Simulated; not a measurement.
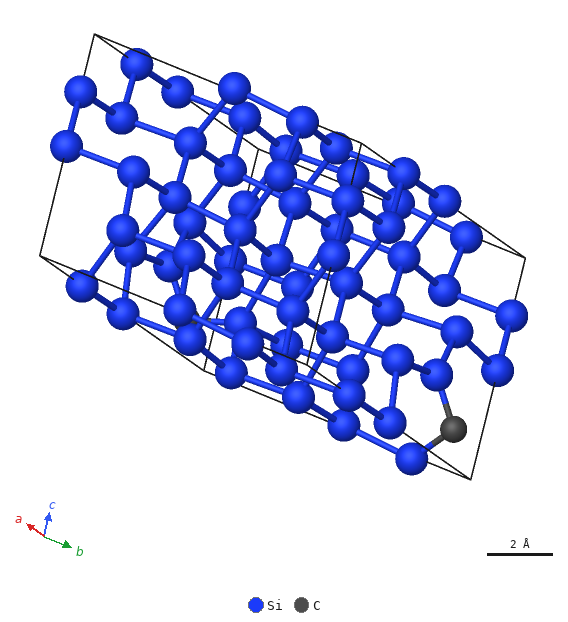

The structure as given in the input (ball-and-stick view of the cell of the calculation, seen at an oblique angle).

## Nudged elastic band, with input and output: Si32C (part 1 of 3)

The run: nudged elastic band of Si32C (defect cell, 33 atoms in the cell). Method and program: DFT PBE, scalar-relativistic, plane waves, PAW, no spin polarisation.

The structure derives from an entry of the Crystallography Open Database.

Input:
```yaml
crystal:
  lattice:
    - [-5.4696767048, 5.4696767048, -5.4696767048]
    - [5.4696767048, 5.4696767048, 5.4696767048]
    - [5.4696767048, -5.4696767048, -5.4696767048]
  atoms:
    - { symbol: Si, position: [0.2447288496, 0.7463523885, 0.7534146345] }
    - { symbol: Si, position: [-0.0028896613, -1.02057e-05, 0.7410434237] }
    - { symbol: Si, position: [0.4995773262, 0.7389491489, 0.4998880948] }
    - { symbol: Si, position: [0.7607716921, 0.261373601, 0.7610880662] }
    - { symbol: Si, position: [0.261876782, -2.29104e-05, 0.5320151446] }
    - { symbol: Si, position: [0.4926467238, 0.4920497254, 0.7418791564] }
    - { symbol: Si, position: [0.0069606171, 0.2537874231, 0.4988008466] }
    - { symbol: Si, position: [0.7533762388, 0.7461653559, 0.2450139036] }
    - { symbol: Si, position: [0.5328846925, -4.43512e-05, 0.2632558621] }
    - { symbol: Si, position: [0.7416579768, 0.4915244577, 0.4915594126] }
    - { symbol: Si, position: [-0.0106090154, 0.7747315613, -0.0109202831] }
    - { symbol: Si, position: [0.2146657947, 0.2253951581, 0.2144028168] }
    - { symbol: Si, position: [0.0009065592, 0.5080689229, 0.2499910912] }
    - { symbol: Si, position: [0.7405249621, -2.8163e-06, -0.0026405876] }
    - { symbol: Si, position: [0.4983146215, 0.2536061851, 0.0068228419] }
    - { symbol: Si, position: [0.2502822787, 0.5085579334, 0.0003347911] }
    - { symbol: Si, position: [0.2508013928, 0.5001048278, 0.750360681] }
    - { symbol: Si, position: [-0.0113105308, 0.7447708549, 0.7344083579] }
    - { symbol: Si, position: [0.4811489886, 0.4716758324, 0.4810328385] }
    - { symbol: Si, position: [0.7497177213, 7.0277e-05, 0.7500283081] }
    - { symbol: Si, position: [0.2537443855, 0.7428325885, 0.5080856924] }
    - { symbol: Si, position: [0.5109142543, 0.2572730629, 0.7650600291] }
    - { symbol: Si, position: [0.0005705613, 4.7433e-06, 0.4928753739] }
    - { symbol: Si, position: [0.7508157903, 0.4997768471, 0.2500089088] }
    - { symbol: Si, position: [0.5080341027, 0.742327641, 0.2538706697] }
    - { symbol: Si, position: [0.7654898638, 0.2577666384, 0.5115457678] }
    - { symbol: Si, position: [0.0097578966, 0.5286851679, 0.0096292127] }
    - { symbol: Si, position: [0.3115989117, 0.000151863, 0.3113119881] }
    - { symbol: Si, position: [-0.0103046713, 0.2545862463, 0.2442630783] }
    - { symbol: Si, position: [0.7350796663, 0.7453990753, -0.010366296] }
    - { symbol: Si, position: [0.492300397, 2.8163e-06, 0.0014468443] }
    - { symbol: Si, position: [0.243931009, 0.2551782553, -0.0103269463] }
    - { symbol: C, position: [0.1537586587, 6.12738e-05, 0.1483837688] }
basis:
  ecutwfc: 420
  xc_grid: 2
kpoints:
  mp_grid: { grid: [2, 2, 2], shift: [0.5, 0.5, 0.5] }
hamiltonian:
  xc: pbe
scf:
  occupations: { method: gaussian, width: 0.02 }
output:
  forces: true
neb:
  images: 5
  f_tol: 0.05
  max_iterations: 70
  order_check: false
  final_atoms:
    - { symbol: Si, position: [0.2549860964, 0.7511514523, 0.7583623351] }
    - { symbol: Si, position: [0.0011991534, 0.0049865765, 0.7581597705] }
    - { symbol: Si, position: [0.4996652089, 0.7582231423, 0.4999474876] }
    - { symbol: Si, position: [0.7465853655, 0.242937754, 0.7413142151] }
    - { symbol: Si, position: [0.2367441379, -0.0133002134, 0.5196288304] }
    - { symbol: Si, position: [0.4931771581, 0.4967833432, 0.7414917796] }
    - { symbol: Si, position: [0.0084405874, 0.2499650451, 0.5000985642] }
    - { symbol: Si, position: [0.7389119338, 0.7502855348, 0.2496836259] }
    - { symbol: Si, position: [0.5109202831, 0.0356518444, 0.2503112677] }
    - { symbol: Si, position: [0.7589565763, 0.5089463705, 0.506066915] }
    - { symbol: Si, position: [-0.0320151446, 0.717961945, -0.0201383626] }
    - { symbol: Si, position: [0.2855971832, 0.2609923413, 0.2502629779] }
    - { symbol: Si, position: [0.0001119052, 0.4890610541, 0.2496892314] }
    - { symbol: Si, position: [0.7581208436, 0.0001705691, 0.0007675675] }
    - { symbol: Si, position: [0.5026405876, 0.2526377713, -0.0068344503] }
    - { symbol: Si, position: [0.2500089088, 0.5080778317, 0.000915468] }
    - { symbol: Si, position: [0.2499910912, 0.4997679383, 0.7508068815] }
    - { symbol: Si, position: [0.0071246261, 0.7571293694, 0.7576951874] }
    - { symbol: Si, position: [0.5103269463, 0.5155052016, 0.5042579553] }
    - { symbol: Si, position: [0.749639319, -0.0002558532, 0.7504407118] }
    - { symbol: Si, position: [0.2461293303, 0.7384569713, 0.5041634329] }
    - { symbol: Si, position: [0.4985531557, 0.248555972, 0.7408535527] }
    - { symbol: Si, position: [-0.0115457678, -0.0037791294, 0.503944096] }
    - { symbol: Si, position: [0.7499716919, 0.5000419688, 0.2496894132] }
    - { symbol: Si, position: [0.4903707873, 0.7690559552, 0.2501286839] }
    - { symbol: Si, position: [0.7655916421, 0.2603624969, 0.5042811113] }
    - { symbol: Si, position: [-0.0080856924, 0.4847468962, -0.0043413068] }
    - { symbol: Si, position: [0.1886880119, -0.0611601251, 0.2502869236] }
    - { symbol: Si, position: [0.0189671615, 0.2406429939, 0.2501161501] }
    - { symbol: Si, position: [0.7349399709, 0.7422130337, -0.0041457748] }
    - { symbol: Si, position: [0.510366296, 0.0057653712, -0.0045540377] }
    - { symbol: Si, position: [0.2557369217, 0.260323168, -0.0045677497] }
    - { symbol: C, position: [0.3516162312, 0.101677505, 0.2553748899] }
```

Run on 4 threads of Intel Xeon @ 2.50GHz (Skylake/Cascade Lake), 189 GiB of memory available, shared host.

Command:
```bash
dft run input.yaml --threads 4 --pin off --max-ram 10240MiB --backend cpu --events-out ev --progress --plain --runs-dir out
```

Log:
```
Warning: neb: disabling space-group detection — the band's intermediate images generally break the endpoint symmetry, so no spatial operation reduces the k-mesh or symmetrises the density, except that a semilocal band can use its path's symmetry ahead of convergence; time reversal is kept, so that k and −k are solved as one point where they differ and the mesh holds both, and exact exchange and, on two spinor components, a DFT+U term hold to it where the run has them: on two components no moment then forms, and a state that bears one, which a typed moment (crystal.atoms[].spin; refused beside efield: under a hybrid functional) reaches, can lie lower, under hf by electronvolts; crystal.symmetry.detect: false (a key that needs symmetry detection or time reversal refuses this as the deck is read) with time_reversal: false beside it drops time reversal too
Engine: dft, x86_64-unknown-linux-gnu
Pseudopotentials: kind: paw
Pseudopotential: Si, paw, valence charge 4, recommended cutoff 420 eV (normal), Si.paw
Pseudopotential: C, paw, valence charge 4, recommended cutoff 420 eV (normal), C.paw
Functional definition: PBE
  parameter kappa = 0.804
  parameter beta = 0.06672455060314922
  exchange = pbe_x(kappa = kappa, mu = beta*pi^2/3)
  correlation = pbe_c(beta = beta)
parallel-image band execution: 4 concurrent image workers
NEB image 0
Crystal: 33 atoms, lattice volume = 654.553 Å³
Basis set: ecut = 420 eV, 12839 PW (Γ), exchange–correlation on 128×128×128 points (8 copies of the dense FFT grid, shifted against one another)
Bands: 99, of which v1, the nominal top of the filled ones, is band 66 counted from 1 (65 counted from 0)
Symmetry: 1 space group operations
k-points: 4 of 8 (time reversal used)
Non-local potential: Si, projectors of the file, l = 0: 2, l = 1: 2, l = 2: 2
Non-local potential: C, projectors of the file, l = 0: 2, l = 1: 2, l = 2: 1
PAW form: soft (Blöchl's): semilocal exchange-correlation on the pseudo side does not see the compensation charge
PAW one-centre angular grid: Si, 110 points (default); XC on 64 Gauss nodes
PAW one-centre angular grid: C, 110 points (default); XC on 64 Gauss nodes
Initial density: superposition of atomic densities (neutral atoms: chi_scale 0, normalization atom), corrected by the library's trained network
Initial wavefunctions: pseudopotential atomic-orbital guess
Functional: x = pbe(κ = 0.804, μ = 0.2195149727645171), c = pbe(β = 0.06672455060314922)
SCF iter   1: F=—  HF=-20593.356422 eV  |F-HF|=—  |Δ(HF+E_count)|=         —  Δρ=3.12e-3  dr2=1.16e-1  ethr=1.77e-3  ⟨swp⟩=6.5  Hψ=1917  notcnv=0  defer=69
preconditioner: auto → Resta (q_TF=auto, 2.089 Å⁻¹)  ε∞=5.5  [insulator: Δε(μ)=0.199 eV  Ē_g=7.893 eV  σ=0.020 eV  W_gap=1.00  n_scr=86 (ndim 8)  ℏωp=16.7 eV  f_vac=0.000  D(μ)=0.00/eV (n_scr^D=0)  ε∞_Penn≈5.5]
SCF iter   2: F=—  HF=-20593.340800 eV  |F-HF|=—  |Δ(HF+E_count)|=   1.56e-2  Δρ=1.37e-3  dr2=1.94e-2  ethr=8.77e-5  ⟨swp⟩=2.8  Hψ=758  notcnv=0  defer=98
SCF iter   3: F=—  HF=-20593.339425 eV  |F-HF|=—  |Δ(HF+E_count)|=   1.38e-3  Δρ=6.94e-4  dr2=4.77e-3  ethr=1.47e-5  ⟨swp⟩=2.0  Hψ=577  notcnv=0  defer=101
SCF iter   4: F=—  HF=-20593.339241 eV  |F-HF|=—  |Δ(HF+E_count)|=   1.84e-4  Δρ=1.99e-4  dr2=3.74e-4  ethr=3.61e-6  ⟨swp⟩=2.0  Hψ=559  notcnv=0  defer=101
SCF iter   5: F=—  HF=-20593.339379 eV  |F-HF|=—  |Δ(HF+E_count)|=   1.37e-4  Δρ=5.44e-5  dr2=2.49e-5  ethr=2.84e-7  ⟨swp⟩=2.0  Hψ=559  notcnv=0  defer=101
SCF iter   6: F=—  HF=-20593.339530 eV  |F-HF|=—  |Δ(HF+E_count)|=   1.51e-4  Δρ=1.21e-5  dr2=1.70e-6  ethr=1.89e-8  ⟨swp⟩=2.0  Hψ=586  notcnv=0  defer=101
SCF iter   7: F=—  HF=-20593.339531 eV  |F-HF|=—  |Δ(HF+E_count)|=   1.45e-6  Δρ=3.02e-6  dr2=1.00e-7  ethr=1.29e-9  ⟨swp⟩=2.0  Hψ=609  notcnv=0  defer=101
SCF iter   8: F=-20593.339531 eV  HF=-20593.339531 eV  |F-HF|=1.35e-9  |Δ(HF+E_count)|=   7.64e-8  Δρ=7.27e-7  dr2=6.92e-9  ethr=7.58e-11  ⟨swp⟩=4.0  Hψ=1204  notcnv=0
SCF 1 converged in 8 iterations: F = -20593.339531 eV  dr2 = 6.92e-9
  greatest PAW one-centre occupation: 0.668 electrons in one spin orbital (limit 2), on the Si atom at site 27 (counted from 0), in its partial waves of l = 0
NSCF: frozen V_eff on 4 k-points
NEB image 6
SCF iter   1: F=—  HF=-20593.356723 eV  |F-HF|=—  |Δ(HF+E_count)|=         —  Δρ=3.12e-3  dr2=1.16e-1  ethr=1.77e-3  ⟨swp⟩=6.2  Hψ=1883  notcnv=0  defer=70
SCF iter   2: F=—  HF=-20593.340803 eV  |F-HF|=—  |Δ(HF+E_count)|=   1.59e-2  Δρ=1.37e-3  dr2=1.94e-2  ethr=8.78e-5  ⟨swp⟩=2.8  Hψ=748  notcnv=0  defer=96
SCF iter   3: F=—  HF=-20593.339414 eV  |F-HF|=—  |Δ(HF+E_count)|=   1.39e-3  Δρ=6.96e-4  dr2=4.79e-3  ethr=1.47e-5  ⟨swp⟩=2.0  Hψ=586  notcnv=0  defer=101
SCF iter   4: F=—  HF=-20593.339223 eV  |F-HF|=—  |Δ(HF+E_count)|=   1.90e-4  Δρ=2.00e-4  dr2=3.74e-4  ethr=3.63e-6  ⟨swp⟩=2.0  Hψ=559  notcnv=0  defer=101
SCF iter   5: F=—  HF=-20593.339362 eV  |F-HF|=—  |Δ(HF+E_count)|=   1.39e-4  Δρ=5.45e-5  dr2=2.51e-5  ethr=2.84e-7  ⟨swp⟩=2.0  Hψ=559  notcnv=0  defer=101
SCF iter   6: F=—  HF=-20593.339530 eV  |F-HF|=—  |Δ(HF+E_count)|=   1.67e-4  Δρ=1.22e-5  dr2=1.70e-6  ethr=1.90e-8  ⟨swp⟩=2.0  Hψ=586  notcnv=0  defer=101
SCF iter   7: F=—  HF=-20593.339531 eV  |F-HF|=—  |Δ(HF+E_count)|=   1.47e-6  Δρ=3.01e-6  dr2=1.00e-7  ethr=1.29e-9  ⟨swp⟩=2.0  Hψ=609  notcnv=0  defer=101
SCF iter   8: F=-20593.339531 eV  HF=-20593.339531 eV  |F-HF|=1.38e-9  |Δ(HF+E_count)|=   7.66e-8  Δρ=7.30e-7  dr2=6.96e-9  ethr=7.58e-11  ⟨swp⟩=4.0  Hψ=1204  notcnv=0
SCF 2 converged in 8 iterations: F = -20593.339531 eV  dr2 = 6.96e-9
[... from here on the iterations of each SCF are left out, up to the last one ...]
NSCF: frozen V_eff on 4 k-points
NEB end point (image 0): max|allowed force component| = 1.321e-2 eV/Å (the criterion of neb.relax_end_points is 1.000e-2)
NEB end point (image 6): max|allowed force component| = 1.321e-2 eV/Å (the criterion of neb.relax_end_points is 1.000e-2)
NEB image 1
preconditioner: auto → Resta (q_TF=auto, 2.089 Å⁻¹)  ε∞=5.4  [insulator: Δε(μ)=0.238 eV  Ē_g=7.912 eV  σ=0.020 eV  W_gap=1.00  n_scr=86 (ndim 8)  ℏωp=16.7 eV  f_vac=0.000  D(μ)=0.00/eV (n_scr^D=0)  ε∞_Penn≈5.4]
SCF 3 converged in 8 iterations: F = -20591.619567 eV  dr2 = 8.11e-9
NEB image 2
preconditioner: auto → Resta (q_TF=auto, 2.089 Å⁻¹)  ε∞=5.4  [insulator: Δε(μ)=0.214 eV  Ē_g=7.913 eV  σ=0.020 eV  W_gap=1.00  n_scr=86 (ndim 8)  ℏωp=16.7 eV  f_vac=0.000  D(μ)=0.00/eV (n_scr^D=0)  ε∞_Penn≈5.4]
SCF 4 converged in 7 iterations: F = -20586.707371 eV  dr2 = 1.64e-8
NEB image 3
preconditioner: auto → Resta (q_TF=auto, 2.089 Å⁻¹)  ε∞=5.4  [insulator: Δε(μ)=0.486 eV  Ē_g=7.905 eV  σ=0.020 eV  W_gap=1.00  n_scr=86 (ndim 8)  ℏωp=16.7 eV  f_vac=0.000  D(μ)=0.00/eV (n_scr^D=0)  ε∞_Penn≈5.4]
SCF 5 converged in 7 iterations: F = -20583.439293 eV  dr2 = 9.72e-9
NEB image 4
preconditioner: auto → Resta (q_TF=auto, 2.089 Å⁻¹)  ε∞=5.4  [insulator: Δε(μ)=0.188 eV  Ē_g=7.914 eV  σ=0.020 eV  W_gap=1.00  n_scr=86 (ndim 8)  ℏωp=16.7 eV  f_vac=0.000  D(μ)=0.00/eV (n_scr^D=0)  ε∞_Penn≈5.4]
SCF 6 converged in 7 iterations: F = -20586.765251 eV  dr2 = 2.09e-8
NEB image 5
preconditioner: auto → Resta (q_TF=auto, 2.089 Å⁻¹)  ε∞=5.4  [insulator: Δε(μ)=0.209 eV  Ē_g=7.912 eV  σ=0.020 eV  W_gap=1.00  n_scr=86 (ndim 8)  ℏωp=16.7 eV  f_vac=0.000  D(μ)=0.00/eV (n_scr^D=0)  ε∞_Penn≈5.4]
SCF 7 converged in 8 iterations: F = -20591.653732 eV  dr2 = 7.52e-9
NEB iter   1: max|band force component| = 3.544e1 eV/Å  barrier→ = 9.9002 eV  barrier← = 9.9002 eV  Δτ_max = 0.1645 Å  (53 SCF iters)
NEB image 1
Initial density: handed on by an earlier stage of this run
Initial wavefunctions: those handed on with the density
preconditioner: auto → Resta (q_TF=auto, 2.089 Å⁻¹)  ε∞=5.5  [insulator: Δε(μ)=0.142 eV  Ē_g=7.889 eV  σ=0.020 eV  W_gap=1.00  n_scr=86 (ndim 8)  ℏωp=16.7 eV  f_vac=0.000  D(μ)=0.00/eV (n_scr^D=0)  ε∞_Penn≈5.5]
SCF 8 converged in 7 iterations: F = -20592.649600 eV  dr2 = 1.56e-8
NEB image 2
preconditioner: auto → Resta (q_TF=auto, 2.089 Å⁻¹)  ε∞=5.5  [insulator: Δε(μ)=0.317 eV  Ē_g=7.871 eV  σ=0.020 eV  W_gap=1.00  n_scr=86 (ndim 8)  ℏωp=16.7 eV  f_vac=0.000  D(μ)=0.00/eV (n_scr^D=0)  ε∞_Penn≈5.5]
SCF 9 converged in 7 iterations: F = -20590.964613 eV  dr2 = 3.20e-8
NEB image 3
preconditioner: auto → Resta (q_TF=auto, 2.089 Å⁻¹)  ε∞=5.5  [insulator: Δε(μ)=0.321 eV  Ē_g=7.862 eV  σ=0.020 eV  W_gap=1.00  n_scr=86 (ndim 8)  ℏωp=16.7 eV  f_vac=0.000  D(μ)=0.00/eV (n_scr^D=0)  ε∞_Penn≈5.5]
SCF 10 converged in 7 iterations: F = -20590.142198 eV  dr2 = 4.30e-8
NEB image 4
preconditioner: auto → Resta (q_TF=auto, 2.089 Å⁻¹)  ε∞=5.5  [insulator: Δε(μ)=0.297 eV  Ē_g=7.872 eV  σ=0.020 eV  W_gap=1.00  n_scr=86 (ndim 8)  ℏωp=16.7 eV  f_vac=0.000  D(μ)=0.00/eV (n_scr^D=0)  ε∞_Penn≈5.5]
SCF 11 converged in 7 iterations: F = -20591.010730 eV  dr2 = 2.99e-8
NEB image 5
preconditioner: auto → Resta (q_TF=auto, 2.089 Å⁻¹)  ε∞=5.5  [insulator: Δε(μ)=0.121 eV  Ē_g=7.889 eV  σ=0.020 eV  W_gap=1.00  n_scr=86 (ndim 8)  ℏωp=16.7 eV  f_vac=0.000  D(μ)=0.00/eV (n_scr^D=0)  ε∞_Penn≈5.5]
SCF 12 converged in 7 iterations: F = -20592.681340 eV  dr2 = 2.00e-8
NEB iter   2: max|band force component| = 1.161e1 eV/Å  barrier→ = 3.1973 eV  barrier← = 3.1973 eV  Δτ_max = 0.1117 Å  (35 SCF iters)
[... from here on the SCF iterations and repeated set-up lines of each step are left out, up to the last step ...]
NEB image 1
SCF 13 converged in 7 iterations: F = -20593.083244 eV  dr2 = 6.46e-9
NEB image 2
SCF 14 converged in 7 iterations: F = -20592.008433 eV  dr2 = 1.10e-8
NEB image 3
SCF 15 converged in 7 iterations: F = -20591.529406 eV  dr2 = 9.05e-9
NEB image 4
SCF 16 converged in 7 iterations: F = -20592.070895 eV  dr2 = 1.04e-8
NEB image 5
SCF 17 converged in 7 iterations: F = -20593.131793 eV  dr2 = 5.89e-9
NEB iter   3: max|band force component| = 5.730e0 eV/Å  barrier→ = 1.8101 eV  barrier← = 1.8101 eV  Δτ_max = 0.0696 Å  (35 SCF iters)
NEB image 1
SCF 18 converged in 6 iterations: F = -20593.153512 eV  dr2 = 2.52e-8
NEB image 2
SCF 19 converged in 7 iterations: F = -20592.375592 eV  dr2 = 8.24e-9
NEB image 3
SCF 20 converged in 7 iterations: F = -20592.062027 eV  dr2 = 6.36e-9
NEB image 4
SCF 21 converged in 7 iterations: F = -20592.449768 eV  dr2 = 8.03e-9
NEB image 5
SCF 22 converged in 6 iterations: F = -20593.199886 eV  dr2 = 1.97e-8
NEB iter   4: max|band force component| = 2.178e0 eV/Å  barrier→ = 1.2775 eV  barrier← = 1.2775 eV  Δτ_max = 0.0523 Å  (33 SCF iters)
NEB image 1
SCF 23 converged in 6 iterations: F = -20593.158928 eV  dr2 = 7.23e-9
NEB image 2
SCF 24 converged in 6 iterations: F = -20592.445626 eV  dr2 = 3.64e-8
NEB image 3
SCF 25 converged in 6 iterations: F = -20592.175900 eV  dr2 = 4.63e-8
NEB image 4
SCF 26 converged in 6 iterations: F = -20592.524778 eV  dr2 = 3.81e-8
NEB image 5
SCF 27 converged in 6 iterations: F = -20593.204873 eV  dr2 = 5.41e-9
NEB iter   5: max|band force component| = 7.333e-1 eV/Å  barrier→ = 1.1636 eV  barrier← = 1.1636 eV  Δτ_max = 0.0357 Å  (30 SCF iters)
NEB image 1
SCF 28 converged in 6 iterations: F = -20593.162164 eV  dr2 = 2.28e-9
NEB image 2
SCF 29 converged in 6 iterations: F = -20592.462083 eV  dr2 = 1.07e-8
NEB image 3
SCF 30 converged in 6 iterations: F = -20592.195867 eV  dr2 = 1.13e-8
NEB image 4
SCF 31 converged in 6 iterations: F = -20592.543198 eV  dr2 = 8.83e-9
NEB image 5
SCF 32 converged in 6 iterations: F = -20593.208353 eV  dr2 = 1.91e-9
NEB iter   6: max|band force component| = 1.140e-1 eV/Å  barrier→ = 1.1437 eV  barrier← = 1.1437 eV  CI = image 3  Δτ_max = 0.0296 Å  (30 SCF iters)
NEB image 1
SCF 33 converged in 6 iterations: F = -20593.173003 eV  dr2 = 5.49e-10
NEB image 2
SCF 34 converged in 6 iterations: F = -20592.494656 eV  dr2 = 3.78e-9
```

Timing: the PBE path search behind this (33 atoms in its input) needed 36 min of wall time on 4 threads of Intel Xeon at 2.5 GHz (Skylake/Cascade Lake). The machine was shared with other jobs. The program was a development build.
